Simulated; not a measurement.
# HfSiO4 (Hafnon): what the settings do to the optical spectrum

How far do the settings move the optical read-outs of HfSiO4 (Hafnon)?

Program: an electronic-structure code. Level of theory: DFT, PBE, plane-wave PAW, default files, scalar-relativistic, independent-particle optical response without local fields. Results are calculated unless marked as measured.

## 1. Starting point

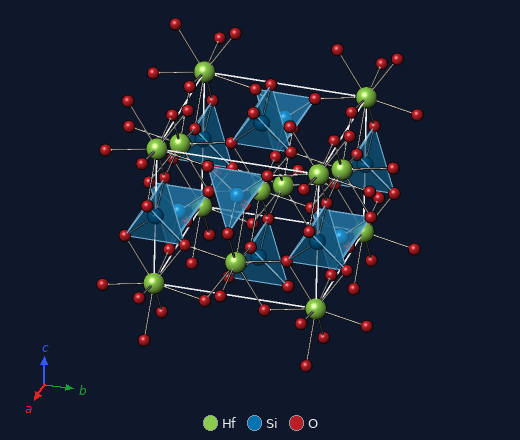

The starting structure, seen slightly off an axis (hafnium green, silicon blue, oxygen red). This picture shows the conventional cell, with its axes. Some periodic images of atoms are drawn too.

## 2. Spectrum

The spectrum is a sum over vertical transitions between filled and empty bands at the fixed density, so many empty bands are needed.

input.yaml reads:

```yaml
crystal:
  lattice:
    - [-3.28625, 3.28625, 2.9816]
    - [3.28625, -3.28625, 2.9816]
    - [3.28625, 3.28625, -2.9816]
  atoms:
    - { symbol: Hf, position: [0.0, 0.0, 0.0] }
    - { symbol: Hf, position: [0.75, 0.25, 0.5] }
    - { symbol: Si, position: [0.5, 0.5, 0.0] }
    - { symbol: Si, position: [0.25, 0.75, 0.5] }
    - { symbol: O, position: [0.6802, 0.4957, 0.8155] }
    - { symbol: O, position: [0.2457, 0.9302, 0.3155] }
    - { symbol: O, position: [0.6802, 0.8647, 0.1845] }
    - { symbol: O, position: [0.6147, 0.9302, 0.6845] }
    - { symbol: O, position: [0.0698, 0.3853, 0.3155] }
    - { symbol: O, position: [0.5043, 0.3198, 0.1845] }
    - { symbol: O, position: [0.0698, 0.7543, 0.6845] }
    - { symbol: O, position: [0.1353, 0.3198, 0.8155] }
kpoints:
  mp_grid: { grid: [5, 5, 5] }
scf:
  occupations: { method: fixed }
hamiltonian:
  xc: pbe
  pseudopotentials: { kind: paw }
output:
  optics:
    e_range: [0, 12]
    de: 0.05
    sigma: 0.15
    nscf_kmesh: { grid: [5, 5, 5] }
    bands: { spectra_wanted_up_to: 12 }
```

Launch:

```bash
$ dft run input.yaml --threads 4 --pin off --max-ram 8192MiB --backend cpu --events-out ev --progress --plain --runs-dir out
```

Numbers of over 12 decimals in the logs are rounded to 6 here.

The program printed:

```text
[...]
Crystal: 12 atoms, lattice volume = 128.798 Å³
Basis set: ecut = 420 eV, 2513 PW (Γ)
Bands: 66, of which v1, the nominal top of the filled ones, is band 54 counted from 1 (53 counted from 0)
[...]
Space group: I41/amd (ITA 141), of the structure as read, at distance tolerance 5.1e-5 Å
k-points: 18 of 125
[...]
preconditioner: auto → Resta (q_TF=auto, 2.649 Å⁻¹)  ε∞=4.6  [insulator: Δε(μ)=5.434 eV  Ē_g=17.690 eV  n_scr=42 (ndim 8)  ℏωp=33.4 eV  f_vac=0.044  ε∞_Penn≈4.6]
[...]
SCF 1 converged in 11 iterations: F = -37271.655168 eV  dr2 = 3.63e-13
[...]
SCF converged after 11 iterations
Free energy (F): -37271.655168 eV
[...]
Fermi energy:    10.083329 eV
[...]
(head of the table of spectra)
# eps_inf(xx yy zz) = 3.976829 3.976829 4.238295
# eps_inf_bands = all
# eps_inf_summed_bands(xx yy zz) = 3.762460 3.762460 4.044356
# eps_inf_completed(xx yy zz) = 3.976829 3.976829 4.238295
# k_sum = mesh_cells
# eps2_relative_error = 0.0005
# eps_inf_relative_error = 0.0046
# f_sum_n_eff(xx yy zz) = 47.089234 47.089234 48.803041 of n_electrons = 108.000000
# f_sum_n_eff_momentum_only(xx yy zz) = 46.118323 46.118323 48.025555
# n_bands = 92
# n_bands_set_by = photon_energy
# valid_up_to_ev = 19.856467
# evaluated_top_ev = 83.050000
# all_electron_strengths = true
# band_completion = completed
# lanczos_steps = 8
# wanted_up_to_ev = 12.000000
# change_inside_cells = 0.0004 (estimated)
```

The job ended after 73 s (4 threads of Arm Neoverse V2, shared host; peak memory 1.6 GiB; 4.5 min of CPU time).

Numbers from this step:

- electronic dielectric constant ε∞, mean over x, y and z (by symmetry where fewer were run): 4.064
- absorption onset, first axis (α over 10⁴ cm⁻¹, or the direct gap if that lies higher): 5.833 eV
- main peak of Im epsilon, first axis: 8.415 eV
- least direct gap on the mesh: 5.833 eV
- bands summed: 92
- spectra valid up to: 19.86 eV
- program's estimate of the k-sum error in Im epsilon: 0.05 %
- electrons in the f-sum: 47.09

The Im ε has structure finer than the step of the table below, so its rows give means over 1 eV, whole bins alone (the curve runs from 0 to 12 eV). Peaks (eV: height): E ∥ x or y 6.1: 4.59, 8.4: 5.75, 9.8: 4.69; E ∥ z 7.3: 6.32, 8.3: 9.59.

Im ε against photon energy; means over each step:

```tsv
photon energy (eV)	E ∥ x or y	E ∥ z
5	9.7e-5	1.6e-5
6	2.73	1.20
7	3.07	4.44
8	4.91	6.71
9	4.01	6.63
10	4.37	4.15
11	3.29	3.80
```

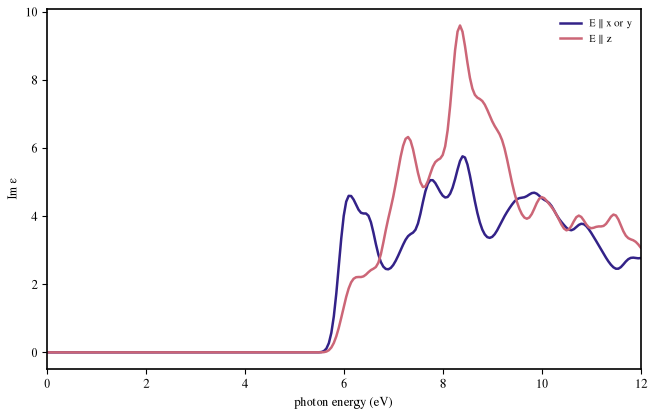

Im ε against photon energy.

## 3. Functional r2SCAN

Against step 2, at the same geometry, the functional and the cutoff change.

One rung up from the GGA: a meta-GGA.

This step: DFT, r2SCAN, plane-wave PAW, default files, scalar-relativistic, independent-particle optical response without local fields.

input.yaml, as its differences from that of step 2:

```diff
@@ -23,3 +23,3 @@
 hamiltonian:
-  xc: pbe
+  xc: r2scan
   pseudopotentials: { kind: paw }
```

Total energies of two functionals don't compare. The cutoff isn't typed and follows the default for these files.

The program printed:

```text
[...]
Crystal: 12 atoms, lattice volume = 128.798 Å³
Basis set: ecut = 500 eV, 3231 PW (Γ), exchange–correlation on 180×180×180 points (64 copies of the dense FFT grid, shifted against one another)
Bands: 66, of which v1, the nominal top of the filled ones, is band 54 counted from 1 (53 counted from 0)
[...]
k-points: 18 of 125
[...]
SCF 1 converged in 10 iterations: F = -37313.532829 eV  dr2 = 3.59e-12
[...]
SCF converged after 10 iterations
Free energy (F): -37313.532829 eV
[...]
Fermi energy:    9.653650 eV
[...]
(head of the table of spectra)
# eps_inf(xx yy zz) = 3.659158 3.659158 3.883012
# eps_inf_bands = all
# eps_inf_summed_bands(xx yy zz) = 3.448181 3.448181 3.691610
# eps_inf_completed(xx yy zz) = 3.659158 3.659158 3.883012
# k_sum = mesh_cells
# eps2_relative_error = 0.0026
# eps_inf_relative_error = 0.0044
# f_sum_n_eff(xx yy zz) = 48.611874 48.611874 50.419845 of n_electrons = 108.000000
# f_sum_n_eff_momentum_only(xx yy zz) = 43.994855 43.994855 45.800106
# n_bands = 92
# n_bands_set_by = photon_energy
# valid_up_to_ev = 21.127880
# evaluated_top_ev = 85.950000
# all_electron_strengths = true
# band_completion = completed
# lanczos_steps = 9
# wanted_up_to_ev = 12.000000
# change_inside_cells = 0.0004 (estimated)
```

Wall time 92 s (4 threads); peak memory 2.1 GiB.

This step gave:

```
electronic dielectric constant ε∞, mean over x, y and z (by symmetry where fewer were run) : 3.734
absorption onset, first axis (α over 10⁴ cm⁻¹, or the direct gap if that lies higher)      : 6.394 eV
main peak of Im epsilon, first axis                                                        : 9.025 eV
least direct gap on the mesh                                                               : 6.394 eV
spectra valid up to                                                                        : 21.13 eV
program's estimate of the k-sum error in Im epsilon                                        : 0.26 %
electrons in the f-sum                                                                     : 48.61
```

The Im ε, E ∥ x or y has structure finer than the step of the table below, so its rows give means over 1 eV, whole bins alone (the curve runs from 0 to 12 eV). Peaks (eV: height): base run 6.1: 4.59, 8.4: 5.75, 9.8: 4.69; functional r2SCAN 6.7: 4.11, 9.1: 5.34, 10.7: 4.12.

The runs together, line E ∥ x or y. Im ε, E ∥ x or y against photon energy; means over each step:

```tsv
photon energy (eV)	base run	functional r2SCAN
5	9.7e-5	0
6	2.73	0.283
7	3.07	3.26
8	4.91	3.24
9	4.01	4.35
10	4.37	3.77
11	3.29	3.74
```

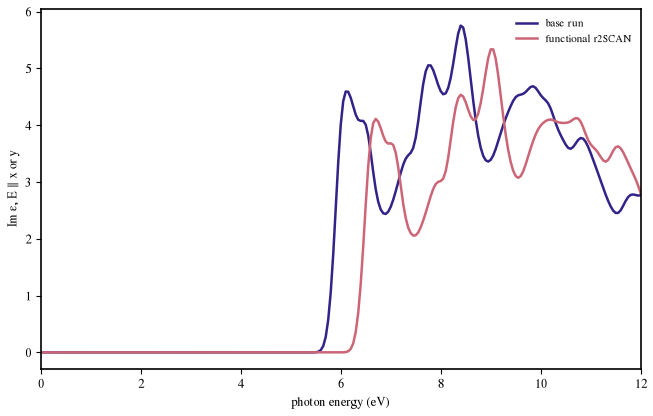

Im ε, E ∥ x or y, plotted against photon energy.

ε∞ goes from 4.06 to 3.73, the least direct gap goes from 5.83 to 6.39 eV, the onset goes from 5.83 to 6.39 eV and the main peak goes from 8.42 to 9.03 eV, at 1.3 times the base run's time.

## 4. Sum at the mesh points, shifted, 5×5×5

How good is the plain sum over mesh points?

This step: DFT, PBE, plane-wave PAW, default files, scalar-relativistic, independent-particle optical response without local fields.

input.yaml, as its differences from that of step 3:

```diff
@@ -23,3 +23,3 @@
 hamiltonian:
-  xc: r2scan
+  xc: pbe
   pseudopotentials: { kind: paw }
@@ -30,3 +30,4 @@
     sigma: 0.15
-    nscf_kmesh: { grid: [5, 5, 5] }
+    nscf_kmesh: { grid: [5, 5, 5], shift: [0.5, 0.5, 0.5] }
+    kdotp_interpolation: "off"
     bands: { spectra_wanted_up_to: 12 }
```

The program printed:

```text
[...]
Crystal: 12 atoms, lattice volume = 128.798 Å³
Basis set: ecut = 420 eV, 2513 PW (Γ)
Bands: 66, of which v1, the nominal top of the filled ones, is band 54 counted from 1 (53 counted from 0)
[...]
k-points: 18 of 125
[...]
SCF 1 converged in 11 iterations: F = -37271.655168 eV  dr2 = 3.63e-13
[...]
SCF converged after 11 iterations
Free energy (F): -37271.655168 eV
[...]
Fermi energy:    10.083329 eV
[...]
(head of the table of spectra)
# eps_inf(xx yy zz) = 3.975991 3.975991 4.238408
# eps_inf_bands = all
# eps_inf_summed_bands(xx yy zz) = 3.761519 3.761519 4.044279
# eps_inf_completed(xx yy zz) = 3.975991 3.975991 4.238408
# k_sum = mesh_points (output.optics.kdotp_interpolation: off)
# eps_inf_relative_error = 0.0108
# f_sum_n_eff(xx yy zz) = 47.102161 47.102161 48.857602 of n_electrons = 108.000000
# f_sum_n_eff_momentum_only(xx yy zz) = 46.115212 46.115212 48.045460
# n_bands = 92
# n_bands_set_by = photon_energy
# valid_up_to_ev = 20.050521
# evaluated_top_ev = 83.050000
# all_electron_strengths = true
# band_completion = completed
# lanczos_steps = 8
# wanted_up_to_ev = 12.000000
```

Run time: 20 s. Hardware: 4 threads; peak memory 0.72 GiB.

Read-outs, printed or worked out from the files:

```
electronic dielectric constant ε∞, mean over x, y and z (by symmetry where fewer were run) : 4.063
least direct gap on the mesh                                                               : 5.835 eV
spectra valid up to                                                                        : 20.05 eV
electrons in the f-sum                                                                     : 47.10
```

The sum runs over mesh points 0.28 Å⁻¹ apart with no interpolation, so peaks are partly noise of the mesh and static values carry its error.

The Im ε, E ∥ x or y has structure finer than the step of the table below, so its rows give means over 0.5 eV, whole bins alone (the curve runs from 0 to 12 eV). Peaks (eV: height): base run 6.10: 4.59, 8.40: 5.75, 9.85: 4.69; sum at the mesh points, shifted, 5×5×5 6.15: 4.74, 8.40: 5.90, 9.90: 4.78.

The runs together, line E ∥ x or y. Im ε, E ∥ x or y against photon energy; means over each step:

```tsv
photon energy (eV)	base run	sum at the mesh points, shifted, 5×5×5
5.0	0	0
5.5	0.0725	0.0806
6.0	3.32	3.34
6.5	3.73	3.75
7.0	2.71	2.64
7.5	4.01	4.09
8.0	4.78	4.73
8.5	5.09	5.08
9.0	3.57	3.56
9.5	4.41	4.50
10.0	4.51	4.33
10.5	3.76	4.04
11.0	3.45	3.24
11.5	2.60	2.76
```

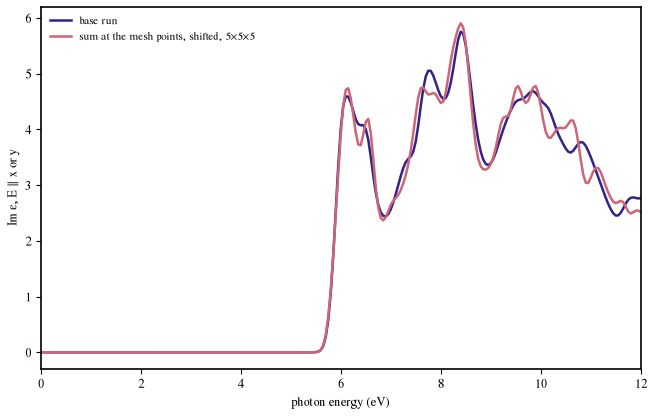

Im ε, E ∥ x or y against photon energy.

ε∞ stays at 4.06 and the least direct gap stays at 5.83 eV, in 27 % of the base run's time.

## 5. One more variant

In this try the input is made faulty on purpose, to show what that does.

input.yaml, as its differences from that of step 4:

```diff
@@ -22,2 +22,3 @@
   occupations: { method: fixed }
+  max_iter: 60
 hamiltonian:
@@ -29,5 +30,5 @@
     de: 0.05
-    sigma: 0.15
-    nscf_kmesh: { grid: [5, 5, 5], shift: [0.5, 0.5, 0.5] }
+    sigma: 0.05
+    nscf_kmesh: { grid: [2, 2, 2] }
+    bands: { spectra_wanted_up_to: 12 }
     kdotp_interpolation: "off"
-    bands: { spectra_wanted_up_to: 12 }
```

The program printed:

```text
[...]
Crystal: 12 atoms, lattice volume = 128.798 Å³
Basis set: ecut = 420 eV, 2513 PW (Γ)
Bands: 66, of which v1, the nominal top of the filled ones, is band 54 counted from 1 (53 counted from 0)
Symmetry: 16 space group operations
[...]
k-points: 18 of 125
[...]
SCF iter   1: F=—  HF=-37271.653002 eV  |F-HF|=—  |Δ(HF+E_count)|=         —  Δρ=1.99e-3  dr2=3.43e-3  ethr=1.77e-3  ⟨swp⟩=4.9  Hψ=4311  notcnv=0  defer=176
[...]
SCF iter  11: F=-37271.655168 eV  HF=-37271.655168 eV  |F-HF|=0.00e0  |Δ(HF+E_count)|=  1.46e-11  Δρ=1.87e-8  dr2=3.63e-13  ethr=1.00e-12  ⟨swp⟩=10.6  Hψ=4054  notcnv=0
SCF 1 converged in 11 iterations: F = -37271.655168 eV  dr2 = 3.63e-13
[...]
NSCF: frozen V_eff on 4 k-points
[...]
SCF converged after 11 iterations
Free energy (F): -37271.655168 eV
[...]
Internal energy: -37271.655168 eV  (E = F + TS)
E sigma→0 (E₀):  -37271.655168 eV
Fermi energy:    10.083329 eV
[...]
--- Band table (eV; the first three rows and the last of 18) ---
  k-point 0: bands = [... 50 lower, 9.5204, 9.5204, 9.5375, 10.0833, 15.9282, 16.1983, 16.3382, 16.3813, ... 8 higher]
  k-point 1: bands = [... 50 lower, 9.2775, 9.3933, 9.5411, 9.9208, 15.7903, 15.8947, 16.2913, 16.3584, ... 8 higher]
  k-point 2: bands = [... 50 lower, 9.2059, 9.2609, 9.4782, 9.5925, 15.5811, 15.5967, 16.4635, 16.4962, ... 8 higher]
  k-point 17: bands = [... 50 lower, 9.0018, 9.0876, 9.1509, 9.2559, 16.2086, 16.2589, 16.7492, 16.8403, ... 8 higher]
```

The job ended after 9.2 s (4 threads; peak memory 0.54 GiB; 33 s of CPU time).

The run finished. A setting was moved off its sound value on purpose, so it serves as a test and not as the result.

The fault put into the input: a coarse mesh summed at its points with narrow lines (output.optics.kdotp_interpolation = "off", output.optics.nscf_kmesh.grid = [2, 2, 2] and output.optics.sigma = 0.05).

The cure is to go back to the base run's input.

ε∞ goes from 4.06 to 4.13 and the least direct gap goes from 5.83 to 5.84 eV, in 13 % of the base run's time. The lines are 0.05 eV wide here and 0.15 eV there, which moves peaks by itself.

The Im ε, E ∥ x or y has structure finer than the step of the table below, so its rows give means over 0.5 eV, whole bins alone (the curve runs from 0 to 12 eV). Peaks (eV: height): sound run 6.10: 4.59, 8.40: 5.75, 9.85: 4.69; this run 6.05: 16.4, 6.55: 9.81, 7.55: 11.0, 8.15: 8.38, 8.60: 15.8, 11.05: 9.75, 11.60: 9.41.

The runs together, line E ∥ x or y. The Im ε, E ∥ x or y by photon energy; means over each step:

```tsv
photon energy (eV)	sound run	this run
5.0	0	0
5.5	0.0725	0
6.0	3.32	4.02
6.5	3.73	4.02
7.0	2.71	3.04
7.5	4.01	4.21
8.0	4.78	2.95
8.5	5.09	7.35
9.0	3.57	2.84
9.5	4.41	4.52
10.0	4.51	4.18
10.5	3.76	3.93
11.0	3.45	3.81
11.5	2.60	4.55
```

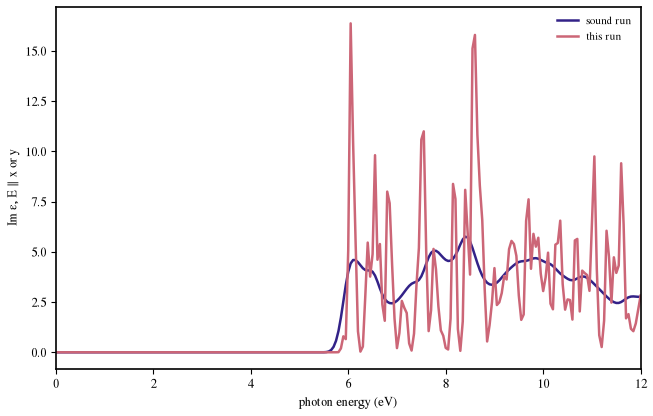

Im ε, E ∥ x or y against photon energy.

(Part 1 of 2 ends here.)

[Logs are printed without paths, hosts, clocks, repeated set-up lines and the standing remarks that a program may print on its own settings, such as how far it seeks lower states.]

[Hosts, paths, dates, database ids (printed as entryN), source tags and the programs' standing remarks are cut or masked in the printed files.]
